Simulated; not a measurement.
## Single-point calculation, with input and output: LaNiGe3

- system: LaNiGe3 (I4mm, 5 atoms in the cell)
- method: DFT PBEsol, scalar-relativistic, plane waves, PAW, spin-polarised

The structure derives from a Materials Project entry. Figures and captions count atoms from 1; the log counts them from 0 in places.

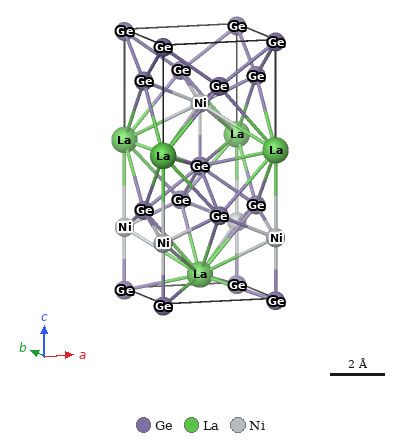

**Figure 1.** The structure as given in the input (ball-and-stick view of the cell 2 times as large as that of the calculation, set on its symmetry axes, seen slightly off an axis). An atom can appear more than once, as a periodic image.

**Input file**
```yaml
crystal:
  lattice:
    - [-2.20834465, 2.20834465, 4.85713363]
    - [2.20834465, -2.20834465, 4.85713363]
    - [2.20834465, 2.20834465, -4.85713363]
  atoms:
    - { symbol: Ge, position: [0.82992614, 0.32992614, 0.5] }
    - { symbol: Ge, position: [0.32992614, 0.82992614, 0.5] }
    - { symbol: Ge, position: [0.99095645, 0.99095645, 0.0] }
    - { symbol: La, position: [0.57189948, 0.57189948, 0.0] }
    - { symbol: Ni, position: [0.23408951, 0.23408951, 0.0], spin: 0.8 }
basis:
  ecutwfc: 420
kpoints:
  mp_grid: { grid: [6, 6, 6] }
hamiltonian:
  xc: pbesol
scf:
  occupations: { method: gaussian, width: 0.1 }
  lower_state_search: "off"
output:
  forces: true
  stress: true
  eigenvalues: true
  populations: true
magnetization:
  spin_polarized: true
```

Hardware: 8 threads of Arm Neoverse V2, 24 GiB of memory available, shared host.

Launch command:
```bash
dft run input.yaml --threads 8 --pin off --max-ram 14336MiB --backend cpu --events-out ev --progress --plain --runs-dir out
```

**Output**
```
La: projections on atomic orbitals take those of the free atom [Kr 4d10] 4f0 5s2 5p6 5d1 6s2, of charge +0.00 (hamiltonian.pseudopotentials.projection_atoms); the dataset's partial waves leave at most 1.9e-5 of an orbital's norm unspanned inside its sphere
Engine: dft, aarch64-unknown-linux-gnu
Pseudopotentials: kind: paw
Pseudopotential: Ge, paw, valence charge 14, recommended cutoff 420 eV (normal), Ge.paw
Pseudopotential: La, paw, valence charge 11, recommended cutoff 420 eV (normal), La.paw
Pseudopotential: Ni, paw, valence charge 18, recommended cutoff 420 eV (normal), Ni.paw
Functional definition: PBEsol
  exchange = pbesol_x
  correlation = pbesol_c
Crystal: 5 atoms, lattice volume = 94.749 Å³
Basis set: ecut = 420 eV, 1865 PW (Γ), exchange–correlation on 80×80×80 points (8 copies of the dense FFT grid, shifted against one another)
Bands: 44, of which v1, the nominal top of the filled ones, is band 36 counted from 1 (35 counted from 0)
Symmetry: 8 space group operations
Space group: I4mm (ITA 107), of the structure as read, at distance tolerance 4.6e-5 Å
Magnetic group: BNS 107.227 (UNI 887), of the structure as read, at distance tolerance 4.6e-5 Å
k-points: 30 of 216 (time reversal used)
Non-local potential: Ge, projectors of the file, l = 0: 2, l = 1: 2, l = 2: 3, l = 3: 1
Non-local potential: La, projectors of the file, l = 0: 3, l = 1: 2, l = 2: 2, l = 3: 3
Non-local potential: Ni, projectors of the file, l = 0: 3, l = 1: 2, l = 2: 3, l = 3: 1
PAW form: soft (Blöchl's): semilocal exchange-correlation on the pseudo side does not see the compensation charge
PAW frozen core: Ge, regenerated for the run's functional, and the local potential with it (the file was generated under x = pbe(κ = 0.804, μ = 0.2195149727645171), c = pbe(β = 0.06672455060314922))
PAW frozen core: La, regenerated for the run's functional, and the local potential with it (the file was generated under x = pbe(κ = 0.804, μ = 0.2195149727645171), c = pbe(β = 0.06672455060314922))
PAW frozen core: Ni, regenerated for the run's functional, and the local potential with it (the file was generated under x = pbe(κ = 0.804, μ = 0.2195149727645171), c = pbe(β = 0.06672455060314922))
PAW one-centre angular grid: Ge, 590 points (default); XC on 64 Gauss nodes
PAW one-centre angular grid: La, 590 points (default); XC on 64 Gauss nodes
PAW one-centre angular grid: Ni, 590 points (default); XC on 64 Gauss nodes
Initial density: superposition of atomic densities (chi_scale 0.1, normalization cell, long waves kept (reshape's long-wave potential 0.00 eV rms))
Starting moments: Σ|m| = 0.8 μB on 1 of 5 sites
Initial wavefunctions: pseudopotential atomic-orbital guess
Functional: x = pbesol(κ = 0.804, μ = 0.12345679012345678), c = pbesol(β = 0.046)
SCF iter   1: F=—  HF=-24730.982099 eV  |F-HF|=—  |Δ(HF+E_count)|=         —  Δρ=3.53e-2 (↑3.53e-2 ↓2.86e-2)  dr2=3.16e0  dr2_m=5.32e-1  M=0.167 μB ∫|m|=0.322 μB  β_m=0.30  ethr=3.10e-3  ⟨swp⟩=5.9  Hψ=8436  notcnv=0
preconditioner: auto → Kerker (q_TF=auto, 2.600 Å⁻¹)  [metal: Δε(μ)=0.031 eV  Ē_g=15.368 eV  σ=0.100 eV  W_gap=0.17  n_scr=32 (ndim 8)  ℏωp=29.8 eV  f_vac=0.000  D(μ)=2.69/eV (n_scr^D=14)]
spin=Collinear: Kerker preconditioning applied to the charge; magnetization (m = ρ↑ − ρ↓) channel mixes plain (no charge-response kernel on spin).
SCF iter   2: F=—  HF=-24730.549375 eV  |F-HF|=—  |Δ(HF+E_count)|=   4.33e-1  Δρ=3.06e-2 (↑1.94e-2 ↓3.06e-2)  dr2=1.81e0  dr2_m=3.73e-1  M=0.124 μB ∫|m|=0.245 μB  β_m=0.30  ethr=3.10e-3  ⟨swp⟩=2.1  Hψ=3531  notcnv=0  defer=104
SCF iter   3: F=—  HF=-24730.314757 eV  |F-HF|=—  |Δ(HF+E_count)|=   2.35e-1  Δρ=2.96e-2 (↑2.96e-2 ↓8.74e-3)  dr2=7.96e-1  dr2_m=1.86e-1  M=0.127 μB ∫|m|=0.247 μB  β_m=0.30  ethr=2.55e-3  ⟨swp⟩=2.9  Hψ=3658  notcnv=0  defer=104
SCF iter   4: F=—  HF=-24730.168154 eV  |F-HF|=—  |Δ(HF+E_count)|=   1.47e-1  Δρ=1.65e-2 (↑1.04e-2 ↓1.65e-2)  dr2=1.32e-1  dr2_m=1.47e-1  M=0.081 μB ∫|m|=0.180 μB  β_m=0.30  ethr=1.12e-3  ⟨swp⟩=2.8  Hψ=4056  notcnv=0  defer=157
SCF iter   5: F=—  HF=-24730.136781 eV  |F-HF|=—  |Δ(HF+E_count)|=   3.14e-2  Δρ=1.12e-2 (↑1.12e-2 ↓9.14e-3)  dr2=1.25e-2  dr2_m=8.82e-2  M=0.068 μB ∫|m|=0.157 μB  β_m=0.30  ethr=1.86e-4  ⟨swp⟩=2.0  Hψ=4672  notcnv=0  defer=157
SCF iter   6: F=—  HF=-24730.142975 eV  |F-HF|=—  |Δ(HF+E_count)|=   6.19e-3  Δρ=9.33e-3 (↑9.33e-3 ↓6.96e-3)  dr2=7.07e-3  dr2_m=5.71e-2  M=0.055 μB ∫|m|=0.133 μB  β_m=0.30  ethr=1.77e-5  ⟨swp⟩=2.0  Hψ=4956  notcnv=0  defer=157
SCF iter   7: F=—  HF=-24730.146662 eV  |F-HF|=—  |Δ(HF+E_count)|=   3.69e-3  Δρ=7.38e-3 (↑7.38e-3 ↓5.83e-3)  dr2=4.13e-3  dr2_m=3.77e-2  M=0.045 μB ∫|m|=0.111 μB  β_m=0.30  ethr=9.96e-6  ⟨swp⟩=2.0  Hψ=4803  notcnv=0  defer=157
SCF iter   8: F=—  HF=-24730.148119 eV  |F-HF|=—  |Δ(HF+E_count)|=   1.46e-3  Δρ=5.45e-3 (↑5.38e-3 ↓5.45e-3)  dr2=4.28e-4  dr2_m=2.54e-2  M=0.035 μB ∫|m|=0.092 μB  β_m=0.30  ethr=5.82e-6  ⟨swp⟩=2.0  Hψ=3061  notcnv=0  defer=157
Mixer restart at iter 8: flushing history
spin-set hold released at iteration 8 (site moments contracting): the magnetisation degrees of freedom join the quasi-Newton model from the next iteration; the mixer history was flushed
SCF iter   9: F=—  HF=-24730.149535 eV  |F-HF|=—  |Δ(HF+E_count)|=   1.42e-3  Δρ=4.52e-3 (↑4.32e-3 ↓4.52e-3)  dr2=2.21e-4  dr2_m=1.69e-2  M=0.028 μB ∫|m|=0.077 μB  β_m=0.50  ethr=6.03e-7  ⟨swp⟩=2.4  Hψ=4595  notcnv=0  defer=157
SCF iter  10: F=—  HF=-24730.152450 eV  |F-HF|=—  |Δ(HF+E_count)|=   2.92e-3  Δρ=1.76e-3 (↑1.76e-3 ↓5.17e-4)  dr2=1.09e-3  dr2_m=1.12e-3  M=0.006 μB ∫|m|=0.023 μB  β_m=0.53  ethr=3.11e-7  ⟨swp⟩=2.6  Hψ=5240  notcnv=0  defer=155
SCF iter  11: F=—  HF=-24730.152659 eV  |F-HF|=—  |Δ(HF+E_count)|=   2.09e-4  Δρ=7.64e-4 (↑6.35e-4 ↓7.64e-4)  dr2=1.49e-3  dr2_m=9.59e-6  M=-0.001 μB ∫|m|=0.005 μB  β_m=0.42  ethr=3.11e-7  ⟨swp⟩=2.1  Hψ=4884  notcnv=0  defer=144
SCF iter  12: F=—  HF=-24730.152552 eV  |F-HF|=—  |Δ(HF+E_count)|=   1.07e-4  Δρ=1.38e-4 (↑8.90e-5 ↓1.38e-4)  dr2=3.52e-5  dr2_m=3.93e-6  M=-0.001 μB ∫|m|=0.004 μB  β_m=0.50  ethr=3.11e-7  ⟨swp⟩=2.0  Hψ=3256  notcnv=0  defer=142
SCF iter  13: F=—  HF=-24730.152543 eV  |F-HF|=—  |Δ(HF+E_count)|=   8.58e-6  Δρ=8.50e-5 (↑8.50e-5 ↓5.67e-5)  dr2=1.08e-5  dr2_m=9.46e-7  M=-0.000 μB ∫|m|=0.002 μB  β_m=0.75  ethr=4.96e-8  ⟨swp⟩=2.0  Hψ=3513  notcnv=0  defer=142
SCF iter  14: F=—  HF=-24730.152548 eV  |F-HF|=—  |Δ(HF+E_count)|=   4.82e-6  Δρ=1.01e-4 (↑1.01e-4 ↓8.18e-5)  dr2=2.26e-5  dr2_m=1.94e-7  M=-0.000 μB ∫|m|=0.001 μB  β_m=0.64  ethr=1.52e-8  ⟨swp⟩=1.6  Hψ=3089  notcnv=0  defer=142
SCF iter  15: F=—  HF=-24730.152547 eV  |F-HF|=—  |Δ(HF+E_count)|=   1.39e-6  Δρ=1.29e-5 (↑1.29e-5 ↓8.21e-6)  dr2=2.99e-7  dr2_m=1.49e-8  M=-0.000 μB ∫|m|=0.000 μB  β_m=0.76  ethr=1.52e-8  ⟨swp⟩=2.0  Hψ=3016  notcnv=0  defer=142
iter 16 did not close the SCF: its close was put off for a magnetic moment that had not settled (scf_convergence_deferred on its scf_iter line)
SCF iter  16: F=-24730.152547 eV  HF=-24730.152547 eV  |F-HF|=1.94e-8  |Δ(HF+E_count)|=   1.12e-8  Δρ=3.18e-6 (↑2.11e-6 ↓3.18e-6)  dr2=2.63e-8  dr2_m=1.23e-9  M=-0.000 μB ∫|m|=0.000 μB  β_m=0.88  ethr=1.41e-10  ⟨swp⟩=11.0  Hψ=11399  notcnv=0
SCF iter  17: F=-24730.152547 eV  HF=-24730.152547 eV  |F-HF|=5.53e-9  |Δ(HF+E_count)|=  4.98e-10  Δρ=9.13e-7 (↑8.00e-7 ↓9.13e-7)  dr2=3.57e-9  dr2_m=5.29e-11  M=-0.000 μB ∫|m|=0.000 μB  ethr=3.71e-11  ⟨swp⟩=1.3  Hψ=7218  notcnv=0
WARN: the starting moments were not kept: the SCF closed with an absolute magnetisation of 1.6e-5 μB, where they sum to 0.8 μB in size (1 site). That is at most 0.1 of that sum. Measured as dr2_m measures the in/out step, that magnetisation stands 5.5e-11 eV from none, at or under the dr2_threshold of 1.0e-7 eV: it is no larger than a step whose dr2_m would equal this threshold. The system may hold no moment; this SCF shows only that its start led to no more than that. To try another start: raise the starting moments (crystal.atoms[].spin, magnetization.per_species, magnetization.initial_magnetization, or on a non-collinear deck that types none of these the spinor_matrix: blocks that start its atoms; where the total moment is fixed, keep their sum and leave initial_magnetization as it is; typed ones take the place of any that the run laid by itself, positive ones on a crystal's lanthanoids without a Hubbard term where scf.initial_density.shell_occupations: [] is typed) or, if the notice of its spin-set hold's release reads "site moments contracting" or "site moments show no strong build", lengthen the hold (scf.mixing.spin_hold: { on: { confirm: 4 } }). Each may lead to a state that holds a moment. A second SCF, from the converged charge density, with the starting moments and any scf.initial_density.shell_occupations laid on it anew, would have followed, and was not run: the deck does not ask for one (magnetization.retry_lost_moments is false, the default). To let it run, set magnetization.retry_lost_moments: true and run the deck again, where that key's refused combinations let it; where memory then withholds it, that run's warning says so.
SCF 1 converged in 17 iterations: F = -24730.152547 eV  dr2 = 3.57e-9
  greatest PAW one-centre occupation: 1.001 electrons in one spin orbital (limit 2), on the Ni atom at site 4 (counted from 0), in its partial waves of l = 1
```

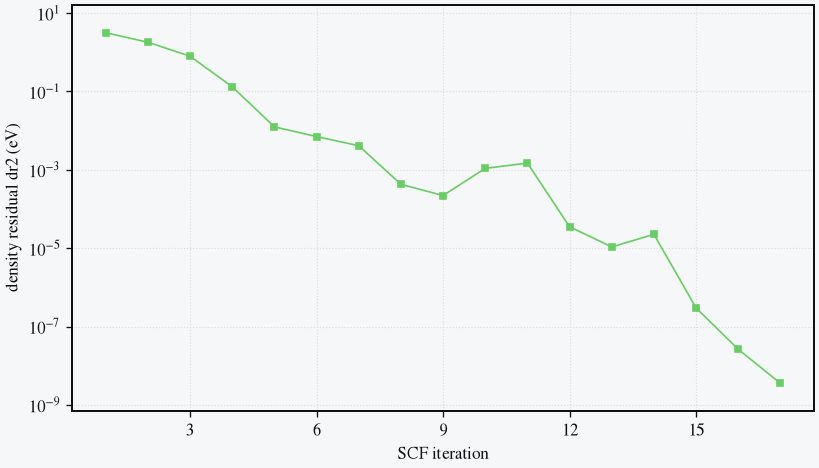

**Figure 2.** Convergence of the self-consistent field: density residual dr2 against the SCF iteration. The residual falls unevenly and jumps up by a factor of two or more 2 times on the way down.

```
SCF converged after 17 iterations
Magnetization: -0.0000 μB (35.5000 up, 35.5000 down)
Absolute magnetization: 0.0000 μB (∫|ρ↑−ρ↓|, with the PAW one-centre terms)
Spin contamination: 0.0000 ħ² per cell (⟨S²⟩ above its minimum at these occupations)
Per-site moments (μB) at R_I (Å): [(4.810392375015582e-7, 0.9885822849047804), (4.81039237449286e-7, 0.9885822849047804), (-1.295246912732183e-6, 0.9742670538899167), (-8.670835386650003e-7, 1.3284705396365548), (2.834435994772214e-6, 0.9742670538899167)]
Free energy (F): -24730.152547 eV
Harris-Foulkes:  -24730.152547 eV  (|F-HF|=5.53e-9)
Internal energy: -24730.140572 eV  (E = F + TS)
E sigma→0 (E₀):  -24730.146559 eV
Entropy (-TS):   -0.011975 eV (-2.395 meV/atom)
Fermi energy:    13.154512 eV
--- Per-component energies (eV) ---
  E_band       = -654.818089
  E_kinetic    = 812.521310
  E_local      = -11850.410504  (includes V_loc(G=0)·N_el)
  E_nonlocal   = 1993.395057
  E_hartree    = 5185.640372
  E_xc         = -450.231884
  E_vxc        = -454.017225  (∫ρ·V_xc dr)
  E_paw        = -12860.908160  (= ΣΔE_a)
  E_vpaw       = -1527.588093  (= ΣTr[D̂ρ^β])
  E_aug_tail   = 0.001542  (compensation charges beyond the density's cutoff)
  E_ewald      = -7563.268912
  E_core_change = 3.120607  (= ΣΔE_core)
  E_smearing   = -0.011975  (= −TS)
  E_closure    = -0.000000  (closes the sum)
  Σ components = -24730.152547   (vs F -24730.152547, Δ=0.00e0)
--- Forces (eV/Å), atoms counted from 1 ---
  atom   1  Ge    -0.00000000     0.00000000    -0.01186360
  atom   2  Ge     0.00000000     0.00000000    -0.01186360
  atom   3  Ge    -0.00000000     0.00000000     0.12127825
  atom   4  La     0.00000000     0.00000000    -0.04383574
  atom   5  Ni    -0.00000000     0.00000000    -0.05373046
  max |Σ_I F_I| component: 1.52e-5 eV/Å
--- Stress (GPa, compression-positive) ---
       -2.907815       0.000000      -0.000000
        0.000000      -2.907815       0.000000
       -0.000000       0.000000      -3.578987
  P = ⅓ Tr σ = -3.1315 GPa (-31.315 kbar)
--- Band table (eV; the first three rows and the last of 60) ---
  k-point 0 ↑: bands = ["-90.0246", "-50.5856", "-50.5856", "-50.5575", "-19.5543", "-11.4224", "-11.4144", "-11.4058", "-11.4058", "-11.3782", "-11.3262", "-11.3243", "-11.3018", "-11.2994", "-11.2959", "-11.2959", "-11.2728", "-11.2520", "-11.2520", "-11.2456", "-3.4294", "-3.2503", "-3.2503", "1.0795", "6.1643", "6.5534", "8.8144", "8.8144", "9.3948", "10.2663", "10.8953", "10.9459", "11.4232", "11.4232", "12.8212", "12.9128", "12.9128", "14.3247", "15.0751", "15.0957", "15.0957", "15.2552", "15.3237", "15.5591"]
  k-point 1 ↑: bands = ["-90.0246", "-50.5856", "-50.5856", "-50.5575", "-19.5485", "-11.4262", "-11.4079", "-11.4011", "-11.3921", "-11.3860", "-11.3220", "-11.3171", "-11.3170", "-11.3131", "-11.2937", "-11.2870", "-11.2767", "-11.2533", "-11.2521", "-11.2467", "-3.4197", "-3.3404", "-3.3053", "1.5686", "5.5822", "6.0318", "8.3497", "9.4946", "9.9545", "10.6861", "10.8769", "10.9289", "11.2876", "11.3991", "11.6579", "12.3940", "14.2542", "14.4016", "14.8405", "15.0475", "15.0937", "15.2714", "15.2914", "15.3545"]
  k-point 2 ↑: bands = ["-90.0246", "-50.5856", "-50.5856", "-50.5575", "-19.5375", "-11.4230", "-11.4118", "-11.4020", "-11.3802", "-11.3733", "-11.3434", "-11.3355", "-11.3100", "-11.2998", "-11.2893", "-11.2834", "-11.2787", "-11.2577", "-11.2551", "-11.2457", "-3.4753", "-3.4141", "-3.3866", "2.7471", "4.5603", "5.3546", "7.9565", "9.3944", "9.9581", "10.2688", "10.7822", "10.9272", "11.0908", "11.3299", "11.4304", "14.0208", "14.4947", "14.9331", "14.9532", "15.0747", "15.1341", "15.1696", "15.3520", "15.6807"]
  k-point 29 ↓: bands = ["-90.0246", "-50.5856", "-50.5856", "-50.5575", "-19.5523", "-11.4226", "-11.4138", "-11.4073", "-11.4073", "-11.3774", "-11.3271", "-11.3243", "-11.3024", "-11.2994", "-11.2956", "-11.2956", "-11.2722", "-11.2498", "-11.2498", "-11.2443", "-3.6267", "-3.2671", "-3.2671", "2.0139", "4.6212", "6.2540", "9.2807", "9.2807", "9.8899", "10.9152", "10.9152", "10.9233", "11.1574", "12.5990", "13.8833", "13.8833", "14.1631", "14.2226", "14.4271", "14.9104", "14.9104", "15.0485", "15.0550", "15.4029"]
--- Löwdin populations: 5 sites ---
  site symbol       q [e]    m [muB]
     0     Ge     14.1718     0.0000
     1     Ge     14.1718     0.0000
     2     Ge     14.1431    -0.0000
     3     La     10.8275    -0.0000
     4     Ni     17.4397     0.0000
  spilling = 0.003468 (of n_electrons = 71.000000)
```

**File populations.tsv**
```
# site	symbol	l	j	q_up	q_dn
# orbitals = lowdin
# n_electrons = 71.000000
# spilling = 0.003468
# projection_atom_La: [Kr 4d10] 4f0 5s2 5p6 5d1 6s2
0	Ge	0_4S	-	0.748157	0.748157
0	Ge	1_4P	-	1.339095	1.339094
0	Ge	2_3D	-	4.998632	4.998632
1	Ge	0_4S	-	0.748157	0.748157
1	Ge	1_4P	-	1.339095	1.339094
1	Ge	2_3D	-	4.998632	4.998632
2	Ge	0_4S	-	0.709748	0.709748
2	Ge	1_4P	-	1.363369	1.363372
2	Ge	2_3D	-	4.998426	4.998426
3	La	0_5S	-	0.966440	0.966440
3	La	0_6S	-	0.197963	0.197963
3	La	1_5P	-	2.972884	2.972884
3	La	2_5D	-	1.138694	1.138696
3	La	3_4F	-	0.137751	0.137752
4	Ni	0_3S	-	0.993993	0.993993
4	Ni	0_4S	-	0.265838	0.265839
4	Ni	1_3P	-	2.997109	2.997109
4	Ni	2_3D	-	4.462904	4.462901
```

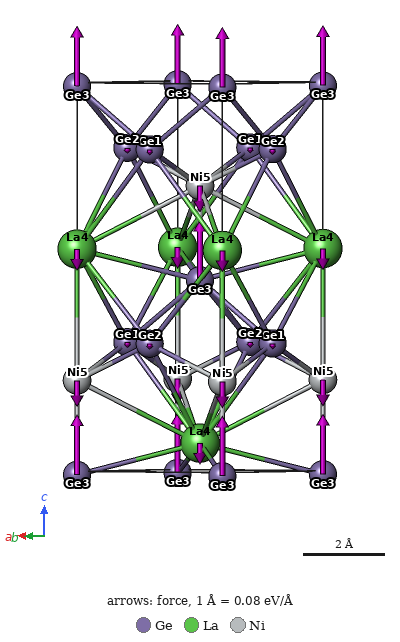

**Figure 3.** Forces on the atoms as pink arrows (ball-and-stick view of the cell 2 times as large as that of the calculation, set on its symmetry axes, seen at an oblique angle; atoms are numbered from 1 in the order of the input). The largest act on Ge3 (0.12 eV/Å); Ni5 (0.05 eV/Å); La4 (0.04 eV/Å). The geometry is not a stationary point of this energy.

**Key numbers**

| quantity | value |
| --- | --- |
| outcome | converged |
| space group (tolerance 0.01 Å) | I4mm (107) |
| electrons treated | 71 |
| free energy | −24730.1525 eV |
| Fermi energy | 13.155 eV |
| gap on the k-point mesh | none (metallic) |
| net moment of the cell | 0.00 μB |
| integrated absolute moment | 0.00 μB |
| pressure | −3.13 GPa |
| largest force (length of the vector) | 0.121 eV/Å |
| wall time | 7 s (CPU time 50 s) |
| peak memory | 0.66 GiB |

**Notes**

The electronic state found may not be the lowest one. Warnings of the run: some starting moments were not kept.
